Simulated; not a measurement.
# Geometry relaxation, with input and output: C6H18F3In3 (part 1 of 2)

- system: C6H18F3In3
- method: RKS PBE-D4/def2-SVP

The geometry: GFN2-xTB start.

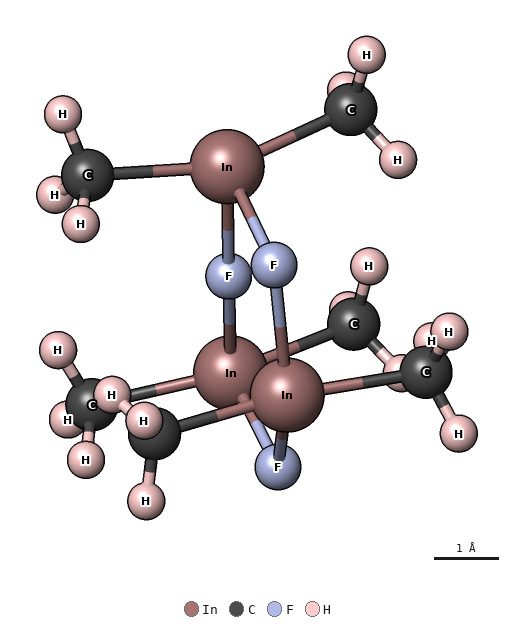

Fig. 1: The input geometry (ball-and-stick view, seen at a tilt). Sticks mark near contacts.

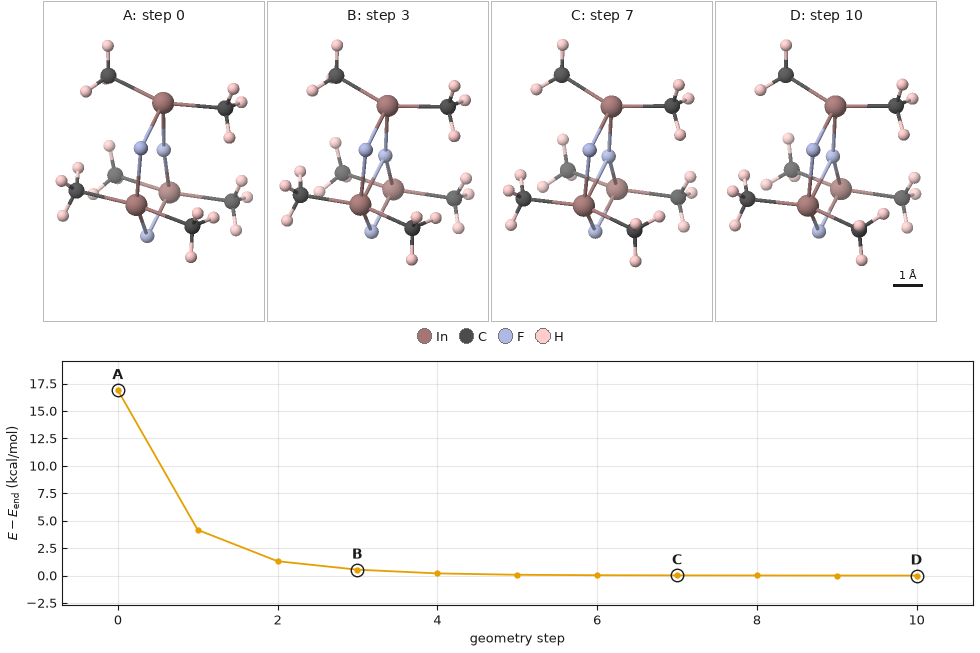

Fig. 2: Frames of the relaxation (ball-and-stick view, seen at an oblique angle) above the curves, on which the letters mark them (the first geometry is step 0 here and step 1 in the log).

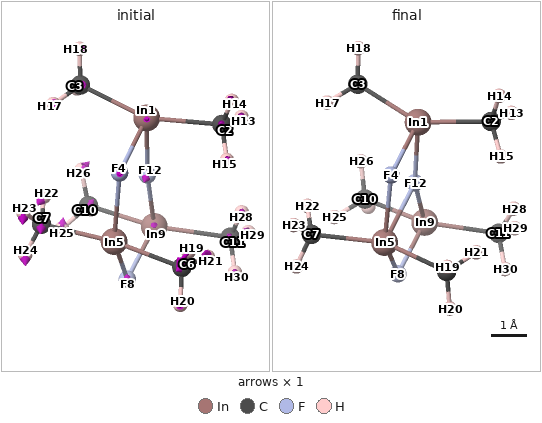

Fig. 3: Before (left) and after (right) the relaxation, at one scale (ball-and-stick view, seen at an oblique angle). The pink arrows give the displacements, at true length. The energy falls by 16.9 kcal/mol in 10 geometry steps. The largest force component goes from 1.1 to 0.029 eV/Å. H19 moves most after the best rigid fit: 0.62 Å. Largest moves by element: H 0.62 Å, C 0.39 Å, F 0.31 Å, In 0.20 Å. Among the contacts that change: In5–F12 2.697 → 2.428 Å, In1–F12 2.387 → 2.237 Å, F4–In5 2.420 → 2.287 Å, In5–C6 2.225 → 2.153 Å. Among the angles that change: In1–F12–In9 173.5° → 157.4°, C6–In5–C7 171.3° → 157.1°, C2–In1–C3 158.7° → 147.8°. (Atoms are counted from 1 in the order of the input.)

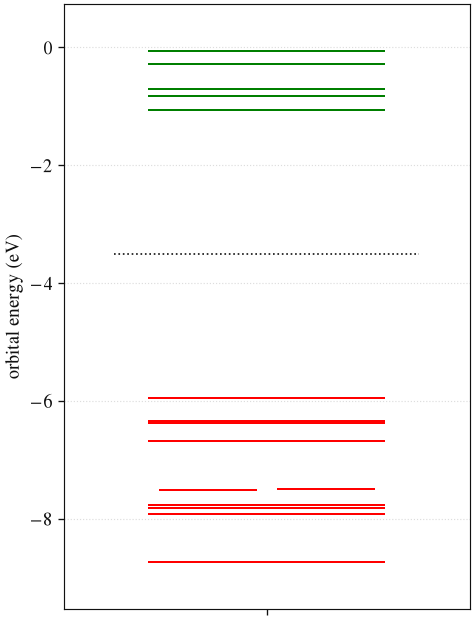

Fig. 4: Orbital energies near the frontier; the dotted line parts filled from empty levels, and levels within 0.02 eV of each other stand side by side. Highest filled −5.95 eV, lowest empty −1.05 eV, 4.90 eV apart.

The input that produced these results follows, with the program's output.

### Input file
```yaml
crystal:
  periodic: [false, false, false]
  atoms:
    - {symbol: In, position_ang: [0.001070, 2.124580, 1.368340]}
    - {symbol: C, position_ang: [-1.980220, 2.859180, 0.667550]}
    - {symbol: C, position_ang: [1.644050, 1.619530, 2.784360]}
    - {symbol: F, position_ang: [1.168350, 2.395010, -0.456920]}
    - {symbol: In, position_ang: [1.098930, 0.285600, -1.641980]}
    - {symbol: C, position_ang: [-0.567840, 0.998270, -2.931650]}
    - {symbol: C, position_ang: [2.958580, -0.395850, -0.628400]}
    - {symbol: F, position_ang: [0.266760, -1.978620, -1.805280]}
    - {symbol: In, position_ang: [-0.916340, -2.346590, -0.005730]}
    - {symbol: C, position_ang: [0.641070, -3.328300, 1.247720]}
    - {symbol: C, position_ang: [-2.952380, -1.823030, -0.744220]}
    - {symbol: F, position_ang: [-0.348970, -0.108110, 0.599320]}
    - {symbol: H, position_ang: [-2.765300, 2.272660, 1.137940]}
    - {symbol: H, position_ang: [-2.099400, 3.912940, 0.905180]}
    - {symbol: H, position_ang: [-1.982140, 2.708960, -0.408690]}
    - {symbol: H, position_ang: [1.473380, 0.612460, 3.155730]}
    - {symbol: H, position_ang: [2.563430, 1.664020, 2.207140]}
    - {symbol: H, position_ang: [1.674820, 2.327320, 3.608240]}
    - {symbol: H, position_ang: [-0.538400, 2.083360, -2.959250]}
    - {symbol: H, position_ang: [-0.442960, 0.576490, -3.925060]}
    - {symbol: H, position_ang: [-1.489800, 0.638640, -2.482660]}
    - {symbol: H, position_ang: [2.667610, -0.680910, 0.379540]}
    - {symbol: H, position_ang: [3.664570, 0.429220, -0.607770]}
    - {symbol: H, position_ang: [3.362890, -1.247550, -1.168150]}
    - {symbol: H, position_ang: [1.521400, -3.422540, 0.618080]}
    - {symbol: H, position_ang: [0.846400, -2.683010, 2.097620]}
    - {symbol: H, position_ang: [0.305350, -4.304910, 1.584950]}
    - {symbol: H, position_ang: [-3.134350, -0.790500, -0.457220]}
    - {symbol: H, position_ang: [-3.705130, -2.477410, -0.311850]}
    - {symbol: H, position_ang: [-2.935410, -1.920910, -1.826880]}
basis:
  gaussian: {orbitals: def2-SVP}
hamiltonian: {xc: pbe, dispersion: d4}
scf: {lower_state_search: "off"}
output: {orbitals: {seedname: orbitals}}
relax: {f_tol: 0.03, max_steps: 70}
```

Launched with:
```bash
dft run in.yaml --threads 4 --pin off --events-out ev --progress --plain --max-ram 6963MiB
```

### The program's output
```
Functional definition: PBE
  name "PBE"
  cite "Perdew, Burke & Ernzerhof, Phys. Rev. Lett. 77, 3865 (1996) doi:10.1103/PhysRevLett.77.3865"
  parent pbe
  parameter kappa = 0.804
  parameter beta = 0.06672455060314922
  exchange = pbe_x(kappa = kappa, mu = beta*pi^2/3)
  correlation = pbe_c(beta = beta)
these checks for a lower state are left out or cut short: stability, starts, cluster_reference, orbital_swaps, neighbouring_geometries, increment
3384 factors; their error is unknown
mean field evaluation 1: about -30112.5443 eV, gradient 1.4e2 eV
mean field evaluation 2: about -30019.6341 eV, gradient 2.3e2 eV
mean field evaluation 4: about -30162.7015 eV, gradient 2.5e1 eV
mean field evaluation 8: about -30163.9271 eV, gradient 1.2e-1 eV
mean field evaluation 16: about -30163.8196 eV, gradient 9.2e-4 eV
mean field -30163.81964264 eV, -1108.4999260957 hartree, gradient 7.2e-6 eV, S^2 0.000000; 0 other end points of the search recorded, 0 dependent functions left out
the calculation of the forces begins
reference -30163.81972081 eV, -1108.4999289683 hartree; 72, 72 occupied and 222, 222 virtual orbitals, 3384 factors
relax step   1: F+E_penalty+E_count = -30164.62010463 eV  Δ(F+E_penalty+E_count) = +0.000e0 eV  max|allowed force component| = 1.135e0 eV/Å  Δτ_max = 0.0000 Å  (21 SCF iters, accepted)
these checks for a lower state are left out or cut short: stability, starts, cluster_reference, orbital_swaps, neighbouring_geometries, increment
3384 factors; their error is unknown
mean field -30164.33085979 eV, -1108.5187129793 hartree, gradient 3.0e-6 eV, S^2 0.000000; 0 other end points of the search recorded, 0 dependent functions left out
[... from here on the field's lines of each further geometry are left out, up to the last ...]
relax step   2: F+E_penalty+E_count = -30165.17230824 eV  Δ(F+E_penalty+E_count) = -5.522e-1 eV  max|allowed force component| = 7.521e-1 eV/Å  Δτ_max = 0.1983 Å  (20 SCF iters, accepted)
relax step   3: F+E_penalty+E_count = -30165.29621019 eV  Δ(F+E_penalty+E_count) = -1.239e-1 eV  max|allowed force component| = 2.022e-1 eV/Å  Δτ_max = 0.1655 Å  (19 SCF iters, accepted)
relax step   4: F+E_penalty+E_count = -30165.32960576 eV  Δ(F+E_penalty+E_count) = -3.340e-2 eV  max|allowed force component| = 1.050e-1 eV/Å  Δτ_max = 0.0789 Å  (20 SCF iters, accepted)
relax step   5: F+E_penalty+E_count = -30165.34431556 eV  Δ(F+E_penalty+E_count) = -1.471e-2 eV  max|allowed force component| = 9.652e-2 eV/Å  Δτ_max = 0.1316 Å  (20 SCF iters, accepted)
relax step   6: F+E_penalty+E_count = -30165.34980433 eV  Δ(F+E_penalty+E_count) = -5.489e-3 eV  max|allowed force component| = 1.272e-1 eV/Å  Δτ_max = 0.1097 Å  (20 SCF iters, accepted)
relax step   7: F+E_penalty+E_count = -30165.35150916 eV  Δ(F+E_penalty+E_count) = -1.705e-3 eV  max|allowed force component| = 7.009e-2 eV/Å  Δτ_max = 0.0495 Å  (20 SCF iters, accepted)
relax step   8: F+E_penalty+E_count = -30165.35216590 eV  Δ(F+E_penalty+E_count) = -6.567e-4 eV  max|allowed force component| = 1.527e-2 eV/Å  Δτ_max = 0.0316 Å  (21 SCF iters, accepted)
relax step   9: F+E_penalty+E_count = -30165.35242676 eV  Δ(F+E_penalty+E_count) = -2.609e-4 eV  max|allowed force component| = 1.650e-2 eV/Å  Δτ_max = 0.0419 Å  (20 SCF iters, accepted)
the calculation of the forces begins
reference -30164.54731031 eV, -1108.5266673894 hartree; 72, 72 occupied and 222, 222 virtual orbitals, 3384 factors
relax step  10: F+E_penalty+E_count = -30165.35274987 eV  Δ(F+E_penalty+E_count) = -3.231e-4 eV  max|allowed force component| = 2.672e-2 eV/Å  Δτ_max = 0.0490 Å  (20 SCF iters, accepted)
these checks for a lower state are left out or cut short: stability, starts, cluster_reference, orbital_swaps, neighbouring_geometries, increment
3384 factors; their error is unknown
mean field -30164.54664316 eV, -1108.5266428721 hartree, gradient 1.1e-6 eV, S^2 0.000000; 0 other end points of the search recorded, 0 dependent functions left out
the calculation of the forces begins
reference -30164.54672143 eV, -1108.5266457483 hartree; 72, 72 occupied and 222, 222 virtual orbitals, 3384 factors
relax step  11: F+E_penalty+E_count = -30165.35286673 eV  Δ(F+E_penalty+E_count) = -1.169e-4 eV  max|allowed force component| = 2.907e-2 eV/Å  Δτ_max = 0.0361 Å  (21 SCF iters, accepted)
Total energy: -30165.35294499 eV, -1108.5562739178 hartree
Atom 0 at    -0.041706     1.940037     1.318171 Å, force    -0.000347    -0.018658    -0.002810 eV/Å
Atom 1 at    -1.976760     2.754305     0.815234 Å, force     0.004193     0.001971    -0.000889 eV/Å
Atom 2 at     1.414989     1.506521     2.851236 Å, force     0.006976     0.004410     0.001325 eV/Å
Atom 3 at     1.116618     2.217357    -0.439208 Å, force    -0.003789     0.007178     0.005643 eV/Å
Atom 4 at     1.120523     0.293932    -1.676249 Å, force    -0.001409     0.004508     0.016144 eV/Å
Atom 5 at    -0.352663     1.027438    -3.064710 Å, force    -0.014236    -0.009032    -0.021823 eV/Å
Atom 6 at     3.068368    -0.312625    -0.988299 Å, force     0.001811    -0.004087    -0.014282 eV/Å
Atom 7 at     0.289734    -1.836302    -1.699770 Å, force     0.001276     0.005014    -0.006448 eV/Å
Atom 8 at    -0.869540    -2.176900     0.045616 Å, force     0.004416     0.005319     0.004190 eV/Å
Atom 9 at     0.480707    -3.197506     1.385928 Å, force     0.009570    -0.003175     0.008916 eV/Å
Atom 10 at    -2.904487    -1.853000    -0.599709 Å, force     0.002977    -0.002192     0.001465 eV/Å
Atom 11 at    -0.191916    -0.064071     0.334741 Å, force    -0.007814    -0.004543    -0.000894 eV/Å
Atom 12 at    -2.780015     2.181944     1.318338 Å, force     0.004682    -0.000597     0.000726 eV/Å
Atom 13 at    -2.045821     3.816638     1.117641 Å, force    -0.003233     0.002051    -0.002125 eV/Å
Atom 14 at    -2.094936     2.675819    -0.282351 Å, force    -0.000719     0.003306     0.000056 eV/Å
Atom 15 at     1.174898     0.532409     3.320780 Å, force    -0.001874     0.009731    -0.006917 eV/Å
Atom 16 at     2.404422     1.442823     2.358830 Å, force    -0.008896     0.000241     0.006780 eV/Å
Atom 17 at     1.435805     2.291823     3.630505 Å, force     0.005107    -0.006665    -0.002692 eV/Å
Atom 18 at    -0.098592     2.050556    -3.402396 Å, force    -0.008851    -0.026652     0.011442 eV/Å
Atom 19 at    -0.439371     0.348192    -3.934772 Å, force    -0.002378     0.025728     0.024123 eV/Å
Atom 20 at    -1.320936     1.050414    -2.524696 Å, force     0.029074     0.000835    -0.015967 eV/Å
Atom 21 at     2.952660    -0.616202     0.070908 Å, force    -0.005786     0.001787    -0.001797 eV/Å
Atom 22 at     3.785638     0.527165    -1.050109 Å, force    -0.001597     0.000487     0.001233 eV/Å
Atom 23 at     3.439122    -1.173686    -1.575376 Å, force     0.004596    -0.001927     0.003866 eV/Å
Atom 24 at     1.471205    -3.239155     0.892471 Å, force    -0.020756     0.001120     0.010098 eV/Å
Atom 25 at     0.564254    -2.621451     2.328797 Å, force    -0.001982    -0.012553    -0.016639 eV/Å
Atom 26 at     0.133893    -4.223443     1.614611 Å, force     0.009486     0.014996    -0.002379 eV/Å
Atom 27 at    -3.189886    -0.817428    -0.330314 Å, force    -0.000321     0.001043    -0.001355 eV/Å
Atom 28 at    -3.612483    -2.564351    -0.134995 Å, force    -0.000307    -0.000615    -0.000197 eV/Å
Atom 29 at    -2.933705    -1.961254    -1.700852 Å, force     0.000130     0.000971     0.001205 eV/Å
Dipole moment:    -0.338022    -0.084613     0.505983 e Å
Checks for a lower state left out: stability, starts, cluster_reference, orbital_swaps, neighbouring_geometries, increment
```

### Trajectory as extended XYZ (Å, eV, eV/Å), 11 frames, from step=1 to step=11
```
30
Properties=species:S:1:pos:R:3:forces:R:3 step=1 energy=-30164.62011
In    0.0011    2.1246    1.3683    0.1526  -0.7342  -0.6921
C    -1.9802    2.8592    0.6675    1.0753  -0.3138   0.5601
C     1.6441    1.6195    2.7844   -0.9972   0.4283  -0.6189
F     1.1683    2.3950   -0.4569   -0.3605  -0.6217   0.2157
In    1.0989    0.2856   -1.6420   -0.5264  -0.1479   0.7768
C    -0.5678    0.9983   -2.9316    1.1349  -0.3771   0.5748
C     2.9586   -0.3958   -0.6284   -0.9326   0.4300  -0.8240
F     0.2668   -1.9786   -1.8053   -0.1386   0.4751   0.5660
In   -0.9163   -2.3466   -0.0057    0.4889   0.8953  -0.2067
C     0.6411   -3.3283    1.2477   -1.0157   0.3746  -0.6276
C    -2.9524   -1.8230   -0.7442    1.0226  -0.5071   0.4909
F    -0.3490   -0.1081    0.5993    0.2479   0.0839  -0.4354
H    -2.7653    2.2727    1.1379   -0.4520  -0.3552   0.2955
H    -2.0994    3.9129    0.9052   -0.0791   0.6355   0.1410
H    -1.9821    2.7090   -0.4087    0.0561  -0.1096  -0.6411
H     1.4734    0.6125    3.1557   -0.1513  -0.6088   0.1880
H     2.5634    1.6640    2.2071    0.5184   0.0354  -0.4035
H     1.6748    2.3273    3.6082    0.0415   0.4178   0.5119
H    -0.5384    2.0834   -2.9592    0.0156   0.6549   0.0046
H    -0.4430    0.5765   -3.9251    0.0351  -0.2471  -0.6148
H    -1.4898    0.6386   -2.4827   -0.5011  -0.2395   0.3438
H     2.6676   -0.6809    0.3795   -0.2811  -0.1342   0.5601
H     3.6646    0.4292   -0.6078    0.4336   0.4942   0.0365
H     3.3629   -1.2475   -1.1682    0.2501  -0.5213  -0.2994
H     1.5214   -3.4225    0.6181    0.5011  -0.0199  -0.4291
H     0.8464   -2.6830    2.0976    0.0816   0.4323   0.4945
H     0.3054   -4.3049    1.5850   -0.1792  -0.6059   0.2237
H    -3.1343   -0.7905   -0.4572   -0.0319   0.6204   0.2043
H    -3.7051   -2.4774   -0.3119   -0.4647  -0.3691   0.2359
H    -2.9354   -1.9209   -1.8269    0.0562  -0.0652  -0.6314
30
Properties=species:S:1:pos:R:3:forces:R:3 step=2 energy=-30165.17231
In   -0.0056    1.9893    1.2981   -0.0415   0.4854   0.3553
C    -1.9222    2.8240    0.7073    0.3198  -0.2963   0.0744
C     1.5707    1.6329    2.7516   -0.3190  -0.0421  -0.3059
F     1.1256    2.2614   -0.4747   -0.0484   0.0448   0.1249
In    1.0179    0.2629   -1.5255    0.5042   0.1489  -0.7521
C    -0.4998    0.9766   -2.8940    0.2929  -0.1303   0.2693
C     2.9064   -0.3697   -0.6809   -0.3566   0.1133  -0.1830
F     0.2753   -1.8591   -1.7423   -0.0766  -0.0903   0.0799
In   -0.8663   -2.2044    0.0110   -0.2583  -0.5818   0.0399
C     0.5711   -3.2944    1.2241   -0.2463   0.3193  -0.1887
C    -2.8894   -1.8462   -0.6991    0.3906   0.0232   0.1945
F    -0.2465   -0.0780    0.4322   -0.0289  -0.0132   0.0223
H    -2.7329    2.2444    1.1749   -0.1893  -0.0604   0.0397
H    -2.0351    3.8932    0.9449    0.0764   0.1303   0.0855
H    -1.9267    2.6774   -0.3837   -0.1487   0.0229  -0.2096
H     1.4102    0.6127    3.1324    0.1024  -0.1933   0.1429
H     2.4961    1.6764    2.1568    0.2033  -0.0520  -0.0286
H     1.6204    2.3477    3.5874   -0.1087   0.1307   0.0649
H    -0.4809    2.0760   -2.9229   -0.0457   0.1723  -0.0112
H    -0.4033    0.5553   -3.9065    0.0303  -0.0928  -0.1018
H    -1.4276    0.6145   -2.4249   -0.3185   0.0389  -0.0546
H     2.5863   -0.6509    0.3347    0.1845  -0.1223   0.2711
H     3.6320    0.4563   -0.6388    0.0848   0.1205   0.0298
H     3.3281   -1.2412   -1.2042    0.0346  -0.1314  -0.0524
H     1.4583   -3.3791    0.5776    0.2059  -0.0209  -0.0245
H     0.7896   -2.6467    2.0868    0.1632   0.0310   0.2130
H     0.2517   -4.2905    1.5667   -0.1589  -0.0917   0.0033
H    -3.0740   -0.7988   -0.4148   -0.2191   0.2133  -0.0529
H    -3.6689   -2.4999   -0.2783   -0.0192  -0.1091   0.1204
H    -2.8605   -1.9421   -1.7958   -0.0091   0.0330  -0.1659
```

Cost: the PBE-D4/def2-SVP relaxation behind this (30 atoms in its input) needed 76 s (wall time) on 4 threads of Arm Neoverse V1. The host was shared, and the program was a development build.
